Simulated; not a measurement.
# Cd_Al in Al2O3 (R-3c), charge 0

One charge state (0) of a substitutional impurity in Al2O3 (R-3c), run in a cell of 80 host atoms with 1 Al taken out and 1 Cd put in.

Main program and level: unnamed code; plane-wave PAW DFT, PBEsol; relaxation and single points of a defect supercell.

### 1. The starting structure

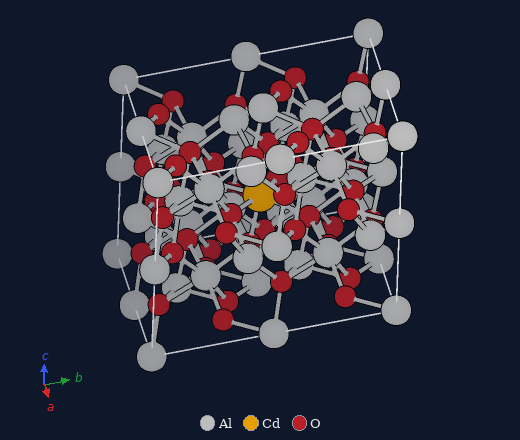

Start, viewed slightly off an axis; aluminium light grey, cadmium orange, oxygen red. Bonds to atoms that aren't drawn are left out. Some periodic images of atoms are drawn too.

The cell holds 80 atoms: 31 Al, 1 Cd and 48 O. Its edges and angles: a = 10.278 Å, b = 10.278 Å, c = 10.278 Å, α = 55.3°, β = 55.3°, γ = 55.3°. It derives from Al2O3 (space group R-3c). Nearest the centre at fractional (0.426, 0.426, 0.426): Cd2 at 0.00 Å, O49 at 1.86 Å, O20 at 1.86 Å, O26 at 1.86 Å, O47 at 1.97 Å, O25 at 1.97 Å, O18 at 1.97 Å, Al1 at 2.66 Å.

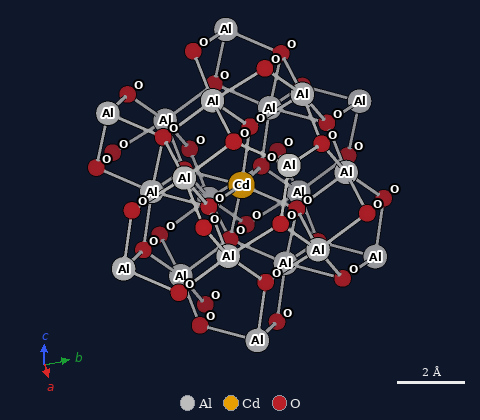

The atoms within 5 Å of the centre.

The host's dielectric constants go in as inputs: (3.29, 3.29, 3.26) for the electrons alone, (9.66, 9.66, 11.75) with the ions, from a response run on this crystal (DFPT, PBEsol) at that run's own cell.

The cell's shortest repeat is 9.5 Å.

Spin is on, and the cell's moment is fixed at 1 μB.

### 2. Geometry, PBEsol

Random displacements of about 0.05 Å break the site symmetry at the start, so that the relaxation can reach a distorted minimum if there is one. Forces are taken at one point at (¼, ¼, ¼). The electron count is odd, so at least one spin is unpaired; this run locks the moment at 1 μB.

The input, q0_M1.relax/input.yaml:

```yaml
crystal:
  lattice:
    - [4.77330533, 2.75586912, 8.67524507]
    - [-4.77330533, 2.75586912, 8.67524507]
    - [0.0, -5.51173823, 8.67524507]
  atoms:
    - { symbol: Al, position: [0.3239766, 0.3239766, 0.3239766] }
    - { symbol: Cd, position: [0.4260234, 0.4260234, 0.4260234] }
    - { symbol: Al, position: [0.0739766, 0.0739766, 0.0739766] }
    - { symbol: Al, position: [0.1760234, 0.1760234, 0.1760234] }
    - { symbol: O, position: [0.22208415, 0.02791585, 0.375] }
    - { symbol: O, position: [0.47208415, 0.125, 0.27791585] }
    - { symbol: O, position: [0.02791585, 0.375, 0.22208415] }
    - { symbol: O, position: [0.375, 0.22208415, 0.02791585] }
    - { symbol: O, position: [0.125, 0.27791585, 0.47208415] }
    - { symbol: O, position: [0.27791585, 0.47208415, 0.125] }
    - { symbol: Al, position: [0.3239766, 0.3239766, 0.8239766] }
    - { symbol: Al, position: [0.4260234, 0.4260234, 0.9260234] }
    - { symbol: Al, position: [0.0739766, 0.0739766, 0.5739766] }
    - { symbol: Al, position: [0.1760234, 0.1760234, 0.6760234] }
    - { symbol: O, position: [0.22208415, 0.02791585, 0.875] }
    - { symbol: O, position: [0.47208415, 0.125, 0.77791585] }
    - { symbol: O, position: [0.02791585, 0.375, 0.72208415] }
    - { symbol: O, position: [0.375, 0.22208415, 0.52791585] }
    - { symbol: O, position: [0.125, 0.27791585, 0.97208415] }
    - { symbol: O, position: [0.27791585, 0.47208415, 0.625] }
    - { symbol: Al, position: [0.3239766, 0.8239766, 0.3239766] }
    - { symbol: Al, position: [0.4260234, 0.9260234, 0.4260234] }
    - { symbol: Al, position: [0.0739766, 0.5739766, 0.0739766] }
    - { symbol: Al, position: [0.1760234, 0.6760234, 0.1760234] }
    - { symbol: O, position: [0.22208415, 0.52791585, 0.375] }
    - { symbol: O, position: [0.47208415, 0.625, 0.27791585] }
    - { symbol: O, position: [0.02791585, 0.875, 0.22208415] }
    - { symbol: O, position: [0.375, 0.72208415, 0.02791585] }
    - { symbol: O, position: [0.125, 0.77791585, 0.47208415] }
    - { symbol: O, position: [0.27791585, 0.97208415, 0.125] }
    - { symbol: Al, position: [0.3239766, 0.8239766, 0.8239766] }
    - { symbol: Al, position: [0.4260234, 0.9260234, 0.9260234] }
    - { symbol: Al, position: [0.0739766, 0.5739766, 0.5739766] }
    - { symbol: Al, position: [0.1760234, 0.6760234, 0.6760234] }
    - { symbol: O, position: [0.22208415, 0.52791585, 0.875] }
    - { symbol: O, position: [0.47208415, 0.625, 0.77791585] }
    - { symbol: O, position: [0.02791585, 0.875, 0.72208415] }
    - { symbol: O, position: [0.375, 0.72208415, 0.52791585] }
    - { symbol: O, position: [0.125, 0.77791585, 0.97208415] }
    - { symbol: O, position: [0.27791585, 0.97208415, 0.625] }
    - { symbol: Al, position: [0.8239766, 0.3239766, 0.3239766] }
    - { symbol: Al, position: [0.9260234, 0.4260234, 0.4260234] }
    - { symbol: Al, position: [0.5739766, 0.0739766, 0.0739766] }
    - { symbol: Al, position: [0.6760234, 0.1760234, 0.1760234] }
    - { symbol: O, position: [0.72208415, 0.02791585, 0.375] }
    - { symbol: O, position: [0.97208415, 0.125, 0.27791585] }
    - { symbol: O, position: [0.52791585, 0.375, 0.22208415] }
    - { symbol: O, position: [0.875, 0.22208415, 0.02791585] }
    - { symbol: O, position: [0.625, 0.27791585, 0.47208415] }
    - { symbol: O, position: [0.77791585, 0.47208415, 0.125] }
    - { symbol: Al, position: [0.8239766, 0.3239766, 0.8239766] }
    - { symbol: Al, position: [0.9260234, 0.4260234, 0.9260234] }
    - { symbol: Al, position: [0.5739766, 0.0739766, 0.5739766] }
    - { symbol: Al, position: [0.6760234, 0.1760234, 0.6760234] }
    - { symbol: O, position: [0.72208415, 0.02791585, 0.875] }
    - { symbol: O, position: [0.97208415, 0.125, 0.77791585] }
    - { symbol: O, position: [0.52791585, 0.375, 0.72208415] }
    - { symbol: O, position: [0.875, 0.22208415, 0.52791585] }
    - { symbol: O, position: [0.625, 0.27791585, 0.97208415] }
    - { symbol: O, position: [0.77791585, 0.47208415, 0.625] }
    - { symbol: Al, position: [0.8239766, 0.8239766, 0.3239766] }
    - { symbol: Al, position: [0.9260234, 0.9260234, 0.4260234] }
    - { symbol: Al, position: [0.5739766, 0.5739766, 0.0739766] }
    - { symbol: Al, position: [0.6760234, 0.6760234, 0.1760234] }
    - { symbol: O, position: [0.72208415, 0.52791585, 0.375] }
    - { symbol: O, position: [0.97208415, 0.625, 0.27791585] }
    - { symbol: O, position: [0.52791585, 0.875, 0.22208415] }
    - { symbol: O, position: [0.875, 0.72208415, 0.02791585] }
    - { symbol: O, position: [0.625, 0.77791585, 0.47208415] }
    - { symbol: O, position: [0.77791585, 0.97208415, 0.125] }
    - { symbol: Al, position: [0.8239766, 0.8239766, 0.8239766] }
    - { symbol: Al, position: [0.9260234, 0.9260234, 0.9260234] }
    - { symbol: Al, position: [0.5739766, 0.5739766, 0.5739766] }
    - { symbol: Al, position: [0.6760234, 0.6760234, 0.6760234] }
    - { symbol: O, position: [0.72208415, 0.52791585, 0.875] }
    - { symbol: O, position: [0.97208415, 0.625, 0.77791585] }
    - { symbol: O, position: [0.52791585, 0.875, 0.72208415] }
    - { symbol: O, position: [0.875, 0.72208415, 0.52791585] }
    - { symbol: O, position: [0.625, 0.77791585, 0.97208415] }
    - { symbol: O, position: [0.77791585, 0.97208415, 0.625] }
  host:
    repeats: [2, 2, 2]
    atoms:
      - { symbol: Al, position: [0.6479532, 0.6479532, 0.6479532] }
      - { symbol: Al, position: [0.8520468, 0.8520468, 0.8520468] }
      # ... 8 more atoms of the perfect host
basis:
  ecutwfc: 420
  xc_grid: 2
hamiltonian:
  xc: pbesol
  pseudopotentials: { kind: paw, paw: { folder: soft_1 }, xc_functional: pbe }
kpoints:
  mp_grid: { grid: [1, 1, 1], shift: [0.25, 0.25, 0.25] }
magnetization:
  spin_polarized: true
  initial_magnetization: 1
  spin_locking: { lock_magnetization: hard }
scf:
  occupations: { method: fixed }
  max_iter: 100
output:
  forces: true
  charged_corrections:
    epsilon: [3.29, 3.29, 3.26]
    static_epsilon: [9.66, 9.66, 11.75]
    defect_position: [0.426023, 0.426023, 0.426023]
relax:
  f_tol: 0.02
  max_steps: 80
  random_displacement: { amplitude: 0.05, seed: 3972 }
checkpoint:
  write: "../q0_M1.relax.run"
  compress: false
  write_wavefunctions: true
  write_every: 100000
```

Command:

```sh
$ dft run input.yaml --threads 4 --pin off --max-ram 7536MiB --backend cpu --events-out ev --progress --plain --runs-dir out
```

Numbers of over 12 decimals in the logs are rounded to 6 here.

The program printed:

```text
[... repeated set-up lines and file paths are left out, and long positions are rounded to six places ...]
Engine: dft, aarch64-unknown-linux-gnu
Pseudopotentials: kind: paw
Pseudopotential: Al, paw, valence charge 3, recommended cutoff 420 eV (normal), soft_1/Al.paw
Pseudopotential: Cd, paw, valence charge 20, recommended cutoff 420 eV (normal), soft_1/Cd.paw
Pseudopotential: O, paw, valence charge 6, recommended cutoff 420 eV (normal), soft_1/O.paw
Functional definition: PBEsol
  exchange = pbesol_x
  correlation = pbesol_c
Crystal: 80 atoms, lattice volume = 684.717 Å³
Basis set: ecut = 420 eV, 13355 PW (Γ), exchange–correlation on 144×144×144 points (8 copies of the dense FFT grid, shifted against one another)
Bands: 281, of which v1, the nominal top of the filled ones, is band 201 counted from 1 (200 counted from 0)
Symmetry: 1 space group operations
k-points: 1
Non-local potential: Al, projectors of the file, l = 0: 2, l = 1: 2, l = 2: 1
Non-local potential: Cd, projectors of the file, l = 0: 3, l = 1: 2, l = 2: 2, l = 3: 1
Non-local potential: O, projectors of the file, l = 0: 2, l = 1: 2, l = 2: 1
PAW form: soft (Blöchl's): semilocal exchange-correlation on the pseudo side does not see the compensation charge
PAW frozen core: Al, regenerated for the run's functional, and the local potential with it (the file was generated under x = pbe(κ = 0.804, μ = 0.219515), c = pbe(β = 0.066725))
PAW frozen core: Cd, regenerated for the run's functional, and the local potential with it (the file was generated under x = pbe(κ = 0.804, μ = 0.219515), c = pbe(β = 0.066725))
PAW frozen core: O, regenerated for the run's functional, and the local potential with it (the file was generated under x = pbe(κ = 0.804, μ = 0.219515), c = pbe(β = 0.066725))
PAW one-centre angular grid: Al, 110 points (default); XC on 64 Gauss nodes
PAW one-centre angular grid: Cd, 590 points (default); XC on 64 Gauss nodes
PAW one-centre angular grid: O, 110 points (default); XC on 64 Gauss nodes
Initial density: superposition of atomic densities (chi_scale 0.1, normalization cell, long waves kept (reshape's long-wave potential 0.67 eV rms))
Starting moments: Σ|m| = 1 μB on 80 of 80 sites
Initial wavefunctions: pseudopotential atomic-orbital guess
Functional: x = pbesol(κ = 0.804, μ = 0.123457), c = pbesol(β = 0.046)
SCF iter   1: F=—  HF=-51511.642125 eV  |F-HF|=—  |Δ(HF+E_count)|=         —  Δρ=6.20e-2 (↑6.13e-2 ↓6.20e-2)  dr2=1.17e2  dr2_m=3.38e-1  M=1.000 μB ∫|m|=1.015 μB  β_m=0.30  ethr=3.10e-3  ⟨swp⟩=6.0  Hψ=1722  notcnv=0  defer=156
preconditioner: auto → Resta (q_TF=auto, 2.496 Å⁻¹)  ε∞=3.3  [insulator: Δε(μ)=0.066 eV  Ē_g=18.427 eV  n_scr=174 (ndim 8)  ℏωp=28.1 eV  f_vac=0.000  ε∞_Penn≈3.3]
spin=Collinear: Resta preconditioning applied to the charge; magnetization (m = ρ↑ − ρ↓) channel mixes plain (no charge-response kernel on spin).
SCF iter   2: F=—  HF=-51486.387892 eV  |F-HF|=—  |Δ(HF+E_count)|=    2.53e1  Δρ=3.15e-2 (↑3.12e-2 ↓3.15e-2)  dr2=3.57e1  dr2_m=8.90e-2  M=1.000 μB ∫|m|=1.031 μB  β_m=0.44  ethr=3.10e-3  ⟨swp⟩=2.5  Hψ=991  notcnv=0  defer=157
SCF iter   3: F=—  HF=-51478.139069 eV  |F-HF|=—  |Δ(HF+E_count)|=    8.25e0  Δρ=2.02e-2 (↑1.41e-2 ↓2.02e-2)  dr2=4.48e0  dr2_m=2.93e-1  M=1.000 μB ∫|m|=1.120 μB  β_m=0.46  ethr=3.10e-3  ⟨swp⟩=3.0  Hψ=1411  notcnv=0  defer=157
SCF iter   4: F=—  HF=-51477.436691 eV  |F-HF|=—  |Δ(HF+E_count)|=   7.02e-1  Δρ=1.40e-2 (↑8.03e-3 ↓1.40e-2)  dr2=1.77e0  dr2_m=2.12e-1  M=1.000 μB ∫|m|=1.108 μB  β_m=0.55  ethr=1.12e-3  ⟨swp⟩=2.0  Hψ=981  notcnv=0  defer=157
SCF iter   5: F=—  HF=-51477.501341 eV  |F-HF|=—  |Δ(HF+E_count)|=   6.46e-2  Δρ=1.22e-2 (↑5.32e-3 ↓1.22e-2)  dr2=1.50e0  dr2_m=1.49e-1  M=1.000 μB ∫|m|=1.105 μB  β_m=0.48  ethr=4.41e-4  ⟨swp⟩=2.0  Hψ=981  notcnv=0  defer=157
SCF iter   6: F=—  HF=-51477.284872 eV  |F-HF|=—  |Δ(HF+E_count)|=   2.16e-1  Δρ=7.76e-3 (↑1.64e-3 ↓7.76e-3)  dr2=4.49e-1  dr2_m=8.44e-2  M=1.000 μB ∫|m|=1.088 μB  β_m=0.59  ethr=3.73e-4  ⟨swp⟩=2.0  Hψ=426  notcnv=0  defer=157
SCF iter   7: F=—  HF=-51477.276959 eV  |F-HF|=—  |Δ(HF+E_count)|=   7.91e-3  Δρ=8.13e-3 (↑8.40e-4 ↓8.13e-3)  dr2=4.64e-1  dr2_m=9.20e-2  M=1.000 μB ∫|m|=1.083 μB  β_m=0.41  ethr=1.12e-4  ⟨swp⟩=2.0  Hψ=782  notcnv=0  defer=157
SCF iter   8: F=—  HF=-51477.260646 eV  |F-HF|=—  |Δ(HF+E_count)|=   1.63e-2  Δρ=6.46e-3 (↑4.33e-4 ↓6.46e-3)  dr2=2.84e-1  dr2_m=6.23e-2  M=1.000 μB ∫|m|=1.077 μB  β_m=0.32  ethr=1.12e-4  ⟨swp⟩=2.0  Hψ=411  notcnv=0  defer=156
SCF iter   9: F=—  HF=-51477.251443 eV  |F-HF|=—  |Δ(HF+E_count)|=   9.20e-3  Δρ=2.40e-3 (↑2.84e-4 ↓2.40e-3)  dr2=3.42e-2  dr2_m=9.27e-3  M=1.000 μB ∫|m|=1.070 μB  β_m=0.41  ethr=7.08e-5  ⟨swp⟩=2.0  Hψ=411  notcnv=0  defer=156
SCF iter  10: F=—  HF=-51477.251222 eV  |F-HF|=—  |Δ(HF+E_count)|=   2.22e-4  Δρ=8.69e-4 (↑1.42e-4 ↓8.69e-4)  dr2=4.56e-3  dr2_m=1.16e-3  M=1.000 μB ∫|m|=1.068 μB  β_m=0.39  ethr=8.52e-6  ⟨swp⟩=2.0  Hψ=415  notcnv=0  defer=157
SCF iter  11: F=—  HF=-51477.251965 eV  |F-HF|=—  |Δ(HF+E_count)|=   7.44e-4  Δρ=1.27e-3 (↑8.44e-5 ↓1.27e-3)  dr2=9.52e-3  dr2_m=2.57e-3  M=1.000 μB ∫|m|=1.068 μB  β_m=0.70  ethr=1.14e-6  ⟨swp⟩=1.0  Hψ=562  notcnv=0  defer=156
[...]
SCF iter  15: F=—  HF=-51477.251801 eV  |F-HF|=—  |Δ(HF+E_count)|=   1.09e-6  Δρ=2.08e-5 (↑3.06e-6 ↓2.08e-5)  dr2=2.78e-6  dr2_m=6.77e-7  M=1.000 μB ∫|m|=1.068 μB  β_m=0.68  ethr=2.49e-9  ⟨swp⟩=2.0  Hψ=1153  notcnv=0
SCF iter  16: F=—  HF=-51477.251801 eV  |F-HF|=—  |Δ(HF+E_count)|=   4.17e-8  Δρ=2.06e-5 (↑7.48e-7 ↓2.06e-5)  dr2=2.73e-6  dr2_m=6.48e-7  M=1.000 μB ∫|m|=1.068 μB  β_m=0.50  ethr=6.94e-10  ⟨swp⟩=2.0  Hψ=971  notcnv=0
SCF iter  17: F=—  HF=-51477.251801 eV  |F-HF|=—  |Δ(HF+E_count)|=   4.91e-8  Δρ=1.13e-5 (↑3.53e-7 ↓1.13e-5)  dr2=7.99e-7  dr2_m=1.98e-7  M=1.000 μB ∫|m|=1.068 μB  β_m=0.40  ethr=6.81e-10  ⟨swp⟩=2.0  Hψ=970  notcnv=0
SCF iter  18: F=-51477.251801 eV  HF=-51477.251801 eV  |F-HF|=6.16e-9  |Δ(HF+E_count)|=   1.99e-8  Δρ=1.10e-6 (↑1.85e-7 ↓1.10e-6)  dr2=7.91e-9  dr2_m=1.91e-9  M=1.000 μB ∫|m|=1.068 μB  ethr=1.99e-10  ⟨swp⟩=2.0  Hψ=771  notcnv=0
SCF 1 converged in 18 iterations: F = -51477.251801 eV  dr2 = 7.91e-9
  greatest PAW one-centre occupation: 1.000 electrons in one spin orbital (limit 2), on the Cd atom at site 1 (counted from 0), in its partial waves of l = 0
relax step   1: F+E_penalty+E_count = -51477.25180091 eV  Δ(F+E_penalty+E_count) = +0.000e0 eV  max|allowed force component| = 7.292e0 eV/Å  Δτ_max = 0.0000 Å  (18 SCF iters, dr2 threshold 1.00e-5 eV, accepted)
[...]
relax step   2: F+E_penalty+E_count = -51481.17152185 eV  Δ(F+E_penalty+E_count) = -3.920e0 eV  max|allowed force component| = 2.426e0 eV/Å  Δτ_max = 0.1696 Å  (11 SCF iters, dr2 threshold 1.00e-4 eV, accepted)
relax step   3: F+E_penalty+E_count = -51482.35662043 eV  Δ(F+E_penalty+E_count) = -1.185e0 eV  max|allowed force component| = 3.257e-1 eV/Å  Δτ_max = 0.1299 Å  (10 SCF iters, dr2 threshold 1.00e-4 eV, accepted)
relax step   4: F+E_penalty+E_count = -51482.36590468 eV  Δ(F+E_penalty+E_count) = -9.284e-3 eV  max|allowed force component| = 1.016e-1 eV/Å  Δτ_max = 0.0429 Å  (11 SCF iters, dr2 threshold 6.63e-6 eV, accepted)
relax step   5: F+E_penalty+E_count = -51482.36982419 eV  Δ(F+E_penalty+E_count) = -3.920e-3 eV  max|allowed force component| = 1.367e-2 eV/Å  Δτ_max = 0.0098 Å  (11 SCF iters, dr2 threshold 6.45e-7 eV, accepted)
[...]
relax step   6: F+E_penalty+E_count = -51482.36982419 eV  Δ(F+E_penalty+E_count) = -9.168e-10 eV  max|allowed force component| = 1.367e-2 eV/Å  Δτ_max = 0.0000 Å  (4 SCF iters, accepted)
NSCF: frozen V_eff on 1 k-points
the band table was solved once a step of the walk had ended and its energy, with any forces and stress, was formed, with the checks that follow a solve (2830 applications of the Hamiltonian). They found nothing against the state; [...]
SCF converged after 4 iterations
Magnetization: 1.0000 μB (201.0000 up, 200.0000 down)
Absolute magnetization: 1.0925 μB (∫|ρ↑−ρ↓|, with the PAW one-centre terms)
Spin contamination: 0.0009 ħ² per cell (⟨S²⟩ above its minimum at these occupations)
Per-site moments (μB) at R_I (Å): [(-0.000703631, 0.772353), (0.122944, 0.844164), (-5.899547860992979e-5, 0.767279), [... 77 left out ...]
Free energy (F): -51482.369824 eV
Harris-Foulkes:  -51482.369824 eV  (|F-HF|=1.75e-10)
Internal energy: -51482.369824 eV  (E = F + TS)
E sigma→0 (E₀):  -51482.369824 eV
Fermi energy:    8.440077 (↑ 8.257128, ↓ 8.440077) eV
--- Per-component energies (eV) ---
  E_band       = 80.053830
  E_kinetic    = 9518.708378
  E_local      = -19996.624580  (includes V_loc(G=0)·N_el)
  E_nonlocal   = 2947.661977
  E_hartree    = 7986.729189
  E_xc         = -4800.014668
  E_vxc        = -5583.160575  (∫ρ·V_xc dr)
  E_paw        = -25753.710546  (= ΣΔE_a)
  E_vpaw       = -2780.028189  (= ΣTr[D̂ρ^β])
  E_aug_tail   = 0.038429  (compensation charges beyond the density's cutoff)
  E_ewald      = -21387.787095
  E_core_change = 2.629092  (= ΣΔE_core)
  E_smearing   = -0.000000  (= −TS)
  E_closure    = 0.000000  (closes the sum)
  Σ components = -51482.369824   (vs F -51482.369824, Δ=0.00e0)
--- Forces (eV/Å), atoms counted from 1 ---
  atom   1  Al     0.00007492     0.00222992     0.00819244
  atom   2  Cd    -0.00545961     0.00256989    -0.01016214
  [... 15 atoms left out ...]
  atom  18  O      0.00358432     0.00016434     0.00406265
  [... 1 atom left out ...]
  atom  20  O      0.00070301    -0.00396816     0.00692542
  [... 4 atoms left out ...]
  atom  25  O     -0.00352324    -0.00356340    -0.00039253
  atom  26  O     -0.00296695    -0.00395519    -0.00344688
  [... 20 atoms left out ...]
  atom  47  O     -0.00284792     0.00474466     0.00011145
  [... 1 atom left out ...]
  atom  49  O      0.00326189     0.00438303     0.00139527
  [... 3 atoms left out ...]
  atom  53  Al    -0.00006816     0.00763318    -0.00341259
  [... 9 atoms left out ...]
  atom  63  Al     0.00185571    -0.00455411    -0.00986156
  [... 17 atoms left out ...]
  max |Σ_I F_I| component: 5.57e-6 eV/Å
--- Band table (eV) ---
  k-point 0 ↑: bands = ["-91.8173", "-52.9524", "-52.9507", "-52.9460", [... 273 left out ...] "20.8433", "20.9525", "20.9739", "20.9855"]
  k-point 0 ↓: bands = ["-91.6956", "-52.8367", "-52.8290", "-52.8275", [... 273 left out ...] "20.8515", "20.9568", "20.9799", "20.9926"]
--- Relaxed structure (6 steps of the walk, 6 accepted, 0 SCFs on fresh bases) ---
  F+E_penalty+E_count = -51482.36982419 eV   max|allowed force component| = 1.367e-2 eV/Å
  atoms:
    - { symbol: Al, position: [0.325094, 0.324690, 0.324154] }
    - { symbol: Cd, position: [0.433153, 0.432747, 0.432127] }
    [... 15 atoms left out ...]
    - { symbol: O, position: [0.377713, 0.205268, 0.528962] }
    [... 1 atom left out ...]
    - { symbol: O, position: [0.252023, 0.475002, 0.652527] }
    [... 4 atoms left out ...]
    - { symbol: O, position: [0.205744, 0.529562, 0.376757] }
    - { symbol: O, position: [0.475436, 0.653219, 0.250985] }
    [... 20 atoms left out ...]
    - { symbol: O, position: [0.529947, 0.377378, 0.204738] }
    [... 1 atom left out ...]
    - { symbol: O, position: [0.653488, 0.251658, 0.474455] }
    [... 3 atoms left out ...]
    - { symbol: Al, position: [0.577081, 0.068779, 0.574231] }
    [... 9 atoms left out ...]
    - { symbol: Al, position: [0.575198, 0.576842, 0.068179] }
    [... 17 atoms left out ...]
```

Elapsed: 2.5 min, on 4 threads of Arm Neoverse V1, shared host; peak memory 2.4 GiB; 9.6 min of CPU time.

(Continued in part 2 of 2.)

[Logs are printed without paths, hosts, clocks, repeated set-up lines and the standing remarks that a program may print on its own settings, such as how far it seeks lower states.]

[Hosts, paths, dates, database ids (printed as entryN), source tags and the programs' standing remarks are cut or masked in the printed files.]

[A defect's name tells the site on which it was built; relaxed atoms can leave that site.]

[For some hosts the program warned that the k-mesh of the response run may be too coarse for force constants and the static dielectric constant; such warnings are not shown here.]
